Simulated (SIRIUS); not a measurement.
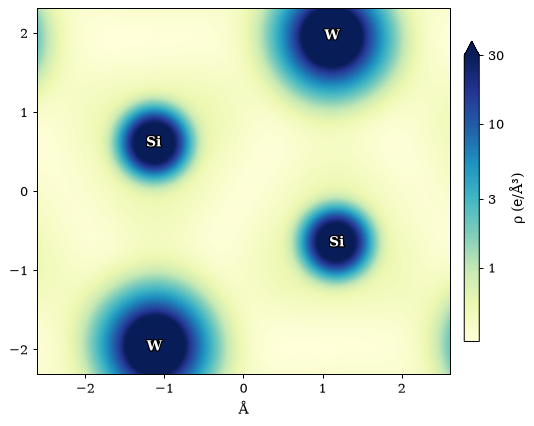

Figure. Si2W. Electron density on the (11̄0) plane of the conventional cell.

Space group P1; not relaxed (largest force 1.0 eV/Å).

Theory: Kohn-Sham DFT of a periodic cell, PBE, all-electron FP-LAPW (SIRIUS).

What do the fields say about this system?

The plane passes through W and Si nuclei. Si–W (2.58 Å): ρ at the midpoint is about 0.45 e/Å³. Si–W (2.63 Å): ρ at the midpoint is about 0.42 e/Å³. Si–Si (2.64 Å): ρ at the midpoint is about 0.33 e/Å³. Si–W (2.65 Å): ρ is about 0.4 e/Å³ halfway. Between the atoms the lowest density in this plane is 0.31 e/Å³.

Timing: the PBE single point behind this (3 atoms in its input) needed 23 min of wall time on one thread of Arm Neoverse V2. The host was shared, so the time is rough.
